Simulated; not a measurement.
Field-gradient calculation, with input and output: KCl

The run: field-gradient calculation of KCl (I4/mmm, 2 atoms in the cell). Method and program: DFT, PBE, PAW with the program's default frozen-core files, scalar-relativistic, no spin polarisation.

The structure derives from an entry of the Crystallography Open Database. It belongs to a series of runs on one base structure; here: equal xx and yy strain of -3 %, PAW files.

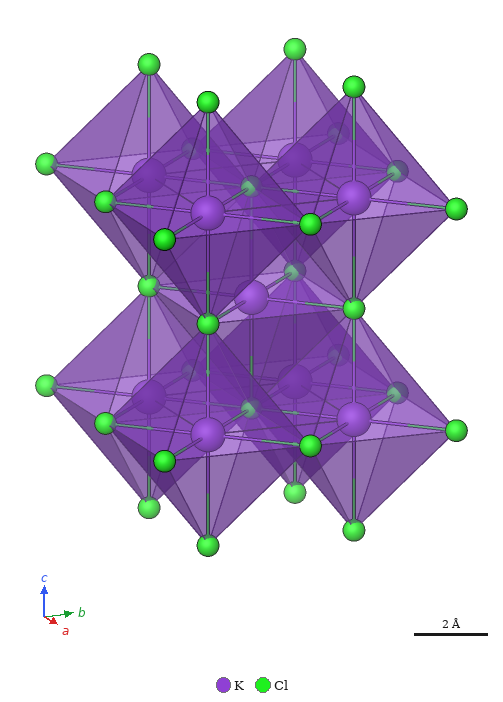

**Figure 1.** The structure as given in the input (polyhedral view of the cell 2 times as large as that of the calculation, set on its symmetry axes, seen slightly off an axis; polyhedra are completed across the faces of the cell).

Key numbers

- outcome: converged
- space group (tolerance 0.01 Å): I4/mmm (139)
- electrons treated: 16
- free energy: −2621.1891 eV
- Fermi energy: 3.925 eV
- gap on the k-point mesh: 5.36 eV
- pressure: 1.97 GPa
- field gradient V_zz (10²¹ V/m²): K 0.63, Cl 0.36
- largest force (length of the vector): under 0.001 eV/Å
- hardware: 1 thread of Intel Xeon (Sapphire Rapids), 64 GiB of memory available, shared host
- wall time: 2.4 s
- peak memory: 0.38 GiB

Input
```yaml
crystal:
  lattice:
    - [0.0, 3.061417, 3.1561]
    - [3.061417, 0.0, 3.1561]
    - [3.061417, 3.061417, 0.0]
  atoms:
    - { symbol: K, position: [0.0, 0.0, 0.0] }
    - { symbol: Cl, position: [0.5, 0.5, 0.5] }
kpoints:
  mp_grid: { grid: [7, 7, 7] }
scf:
  occupations: { method: fermi_dirac, width: 0.03 }
hamiltonian:
  xc: pbe
  pseudopotentials: { kind: paw }
output:
  forces: true
  stress: true
  eigenvalues: true
  efg: { contact_densities: true }
  write_density: true
  write_potential: true
  elf: true
  volumetric_format: npy
```

Launch command:
```bash
dft run input.yaml --threads 1 --pin off --max-ram 3072MiB --backend cpu --events-out ev --progress --plain --runs-dir out
```

Log
```
Engine: dft, x86_64-unknown-linux-gnu
Pseudopotentials: kind: paw
Pseudopotential: K, paw, valence charge 9, recommended cutoff 420 eV (normal), K.paw
Pseudopotential: Cl, paw, valence charge 7, recommended cutoff 420 eV (normal), Cl.paw
Functional definition: PBE
  parameter kappa = 0.804
  parameter beta = 0.06672455060314922
  exchange = pbe_x(kappa = kappa, mu = beta*pi^2/3)
  correlation = pbe_c(beta = beta)
Crystal: 2 atoms, lattice volume = 59.160 Å³
Basis set: ecut = 420 eV, 1179 PW (Γ), exchange–correlation on 60×60×60 points (8 copies of the dense FFT grid, shifted against one another)
Bands: 12, of which v1, the nominal top of the filled ones, is band 8 counted from 1 (7 counted from 0)
Symmetry: 16 space group operations
Space group: I4/mmm (ITA 139), of the structure as read, at distance tolerance 3.9e-5 Å
k-points: 40 of 343
Non-local potential: K, projectors of the file, l = 0: 3, l = 1: 2, l = 2: 2
Non-local potential: Cl, projectors of the file, l = 0: 2, l = 1: 2, l = 2: 2
PAW form: soft (Blöchl's): semilocal exchange-correlation on the pseudo side does not see the compensation charge
PAW one-centre angular grid: K, 110 points (default); XC on 64 Gauss nodes
PAW one-centre angular grid: Cl, 110 points (default); XC on 64 Gauss nodes
Initial density: superposition of atomic densities (neutral atoms: chi_scale 0, normalization atom), corrected by the library's trained network
Initial wavefunctions: pseudopotential atomic-orbital guess
Functional: x = pbe(κ = 0.804, μ = 0.2195149727645171), c = pbe(β = 0.06672455060314922)
SCF iter   1: F=—  HF=-2621.189294 eV  |F-HF|=—  |Δ(HF+E_count)|=         —  Δρ=2.08e-4  dr2=1.31e-5  ethr=1.77e-3  ⟨swp⟩=6.2  Hψ=3089  notcnv=0
preconditioner: auto → none  [insulator: Δε(μ)=5.353 eV  Ē_g=15.397 eV  σ=0.030 eV  W_gap=1.00  n_scr=14 (ndim 8)  ℏωp=18.1 eV  f_vac=0.074  D(μ)=0.00/eV (n_scr^D=0)  ε∞_Penn≈2.4]
SCF iter   2: F=—  HF=-2621.189076 eV  |F-HF|=—  |Δ(HF+E_count)|=   2.18e-4  Δρ=2.19e-4  dr2=4.42e-5  ethr=8.20e-8  ⟨swp⟩=3.3  Hψ=1356  notcnv=0
SCF iter   3: F=—  HF=-2621.189063 eV  |F-HF|=—  |Δ(HF+E_count)|=   1.31e-5  Δρ=6.80e-5  dr2=2.74e-6  ethr=8.20e-8  ⟨swp⟩=2.0  Hψ=760  notcnv=0
SCF iter   4: F=—  HF=-2621.189064 eV  |F-HF|=—  |Δ(HF+E_count)|=   1.27e-6  Δρ=3.86e-5  dr2=1.06e-6  ethr=1.71e-8  ⟨swp⟩=2.0  Hψ=760  notcnv=0
SCF iter   5: F=—  HF=-2621.189064 eV  |F-HF|=—  |Δ(HF+E_count)|=   1.99e-7  Δρ=1.63e-5  dr2=1.94e-7  ethr=6.65e-9  ⟨swp⟩=2.0  Hψ=593  notcnv=0
SCF iter   6: F=-2621.189064 eV  HF=-2621.189064 eV  |F-HF|=1.10e-8  |Δ(HF+E_count)|=   5.43e-8  Δρ=4.29e-6  dr2=1.34e-8  ethr=6.25e-10  ⟨swp⟩=9.0  Hψ=2572  notcnv=0
SCF 1 converged in 6 iterations: F = -2621.189064 eV  dr2 = 1.34e-8
  greatest PAW one-centre occupation: 0.988 electrons in one spin orbital (limit 2), on the K atom at site 0 (counted from 0), in its partial waves of l = 0
```

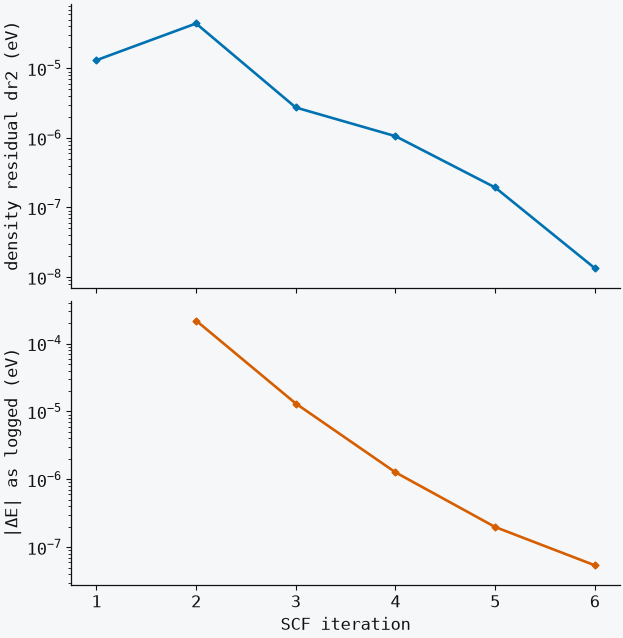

**Figure 2.** Convergence of the self-consistent field: density residual dr2 and size of the energy change against the SCF iteration. The residual comes down, with one marked jump up, by a factor of about 3, at step 2.

```
SCF converged after 6 iterations
Free energy (F): -2621.189064 eV
Harris-Foulkes:  -2621.189064 eV  (|F-HF|=1.10e-8)
Internal energy: -2621.189064 eV  (E = F + TS)
E sigma→0 (E₀):  -2621.189064 eV
Fermi energy:    3.925375 eV
--- Per-component energies (eV) ---
  E_band       = -125.201342
  E_kinetic    = 417.011461
  E_local      = -813.426019  (includes V_loc(G=0)·N_el)
  E_nonlocal   = 41.133335
  E_hartree    = 272.206767
  E_xc         = -243.526944
  E_vxc        = -288.507274  (∫ρ·V_xc dr)
  E_paw        = -1441.230536  (= ΣΔE_a)
  E_vpaw       = -25.825666  (= ΣTr[D̂ρ^β])
  E_aug_tail   = 0.000087  (compensation charges beyond the density's cutoff)
  E_ewald      = -853.357215
  E_smearing   = -0.000000  (= −TS)
  E_closure    = -0.000000  (closes the sum)
  Σ components = -2621.189064   (vs F -2621.189064, Δ=0.00e0)
--- Forces (eV/Å), atoms counted from 1 ---
  atom   1  K      0.00000000     0.00000000     0.00000000
  atom   2  Cl     0.00000000    -0.00000000    -0.00000000
  max |Σ_I F_I| component: 2.25e-29 eV/Å
--- Stress (GPa, compression-positive) ---
        2.441211       0.000000      -0.000000
        0.000000       2.441211      -0.000000
       -0.000000      -0.000000       1.022656
  P = ⅓ Tr σ = 1.9684 GPa (19.684 kbar)
--- PAW observables at the nuclei: V_zz in 10²¹ V/m², potentials from the cell's mean, atoms counted from 1 ---
  atom   1  K  V_zz =    +0.625357   η = 0.0000   by run symmetry: allowed
            electrostatic potential = -2063.020643 V   contact ρ = 34767.175549 e/Å³
  atom   2  Cl V_zz =    +0.363689   η = 0.0000   by run symmetry: allowed
            electrostatic potential = -1773.290239 V   contact ρ = 24093.092012 e/Å³
--- Band table (eV; the first three rows and the last of 40) ---
  k-point 0: bands = ["-25.8564", "-10.9679", "-9.3192", "-9.3192", "-9.3185", "1.1938", "1.2208", "1.2208", "6.5803", "9.4657", "9.6666", "9.6666"]
  k-point 1: bands = ["-25.8538", "-11.0127", "-9.3218", "-9.3200", "-9.2621", "0.9490", "1.1299", "1.1446", "7.0820", "9.4543", "9.8166", "9.9274"]
  k-point 2: bands = ["-25.8478", "-11.1044", "-9.3290", "-9.3219", "-9.1426", "0.4512", "0.9741", "0.9818", "8.1480", "9.4760", "10.5600", "10.6580"]
  k-point 39: bands = ["-25.8396", "-10.9098", "-9.4782", "-9.3729", "-9.3252", "0.5193", "0.8526", "0.9686", "8.0181", "10.1480", "11.0054", "11.6979"]
```

File v_z.tsv
```
# z_ang	v_es[eV]	v_tot[eV]
# format = dft-planar-average/11
# xc	pbe
# density_cutoff_ev	1680
# datasets	K=:simpson_from_first_knot:soft	Cl=:simpson_from_first_knot:soft
# lattice	0.000000000	3.061417000	3.156100000
# lattice	3.061417000	0.000000000	3.156100000
# lattice	3.061417000	3.061417000	0.000000000
# sites	2
# site	19	0.000000000	0.000000000	0.000000000
# site	17	3.061417000	3.061417000	3.156100000
0.000000	2.417717e-3	-8.080541e0
0.144317	1.514871e-1	-7.895558e0
0.288633	5.902526e-1	-7.357406e0
0.432950	1.291469e0	-6.503845e0
0.577266	2.191237e0	-5.429383e0
0.721583	3.175358e0	-4.296395e0
0.865899	4.074450e0	-3.287273e0
1.010216	4.706815e0	-2.598220e0
1.154533	4.898483e0	-2.444825e0
1.298849	4.557606e0	-2.924776e0
1.443166	3.835348e0	-3.852631e0
1.587482	2.975168e0	-4.948170e0
1.731799	2.167212e0	-5.989856e0
1.876116	1.525949e0	-6.830859e0
2.020432	1.113269e0	-7.373251e0
2.164749	9.702383e-1	-7.559124e0
2.309065	1.113269e0	-7.373251e0
2.453382	1.525949e0	-6.830859e0
2.597698	2.167212e0	-5.989856e0
2.742015	2.975168e0	-4.948170e0
2.886332	3.835348e0	-3.852631e0
3.030648	4.557606e0	-2.924776e0
3.174965	4.898483e0	-2.444825e0
3.319281	4.706815e0	-2.598220e0
3.463598	4.074450e0	-3.287273e0
3.607915	3.175358e0	-4.296395e0
3.752231	2.191237e0	-5.429383e0
3.896548	1.291469e0	-6.503845e0
4.040864	5.902526e-1	-7.357406e0
4.185181	1.514871e-1	-7.895558e0
```

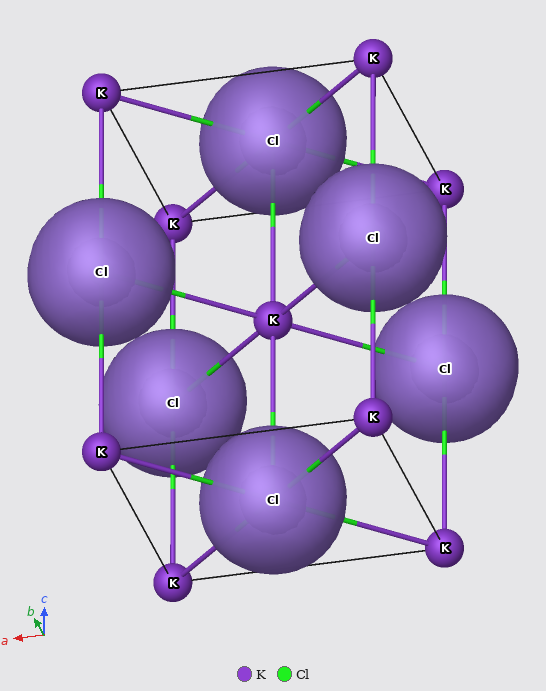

**Figure 3.** Isosurface of the ELF at 0.8 (purple), seen at an oblique angle. Only the valence region is drawn (cores and ρ < 0.01 e/Å³ removed). Sticks mark near contacts. The outline is the cell set on symmetry axes. Values along the shortest contacts: In a PAW calculation such maps are meaningful between the atoms, not at the nuclei.

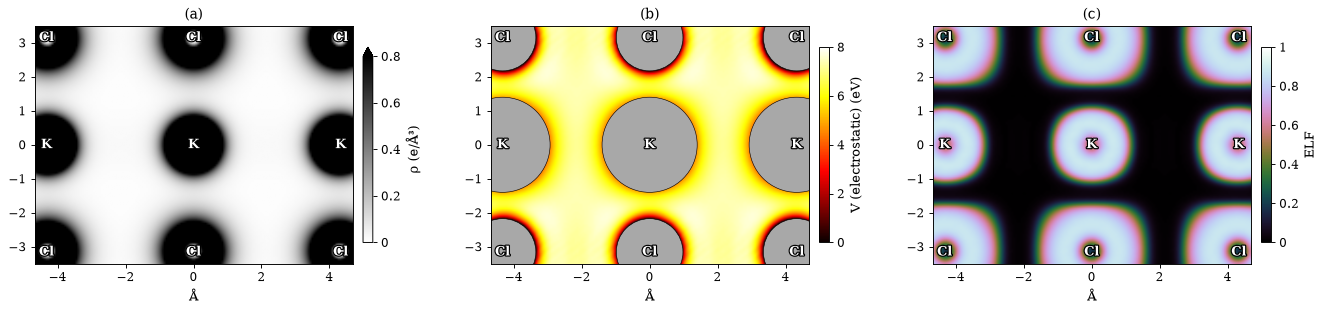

**Figure 4.** (a) valence electron density; (b) electrostatic potential (local pseudopotential plus Hartree) felt by an electron; (c) ELF on the (100) plane of the conventional cell. Grey discs, where drawn, cover atomic cores. K–Cl (3.16 Å): ρ at the midpoint is about 0.09 e/Å³; the ELF is about 0.05 at the midpoint (a closed-shell, largely ionic contact). Away from the nuclei the density in this plane falls to 0.006 e/Å³ at its lowest. The strong features right at K lie inside the PAW spheres (semicore, d or f shells) and say nothing about bonding. Outside the cores the potential energy rises away from the atoms and is highest about 1.6 Å from the nearest atoms; outside the discs it spans about 7 eV, and its zero is arbitrary.
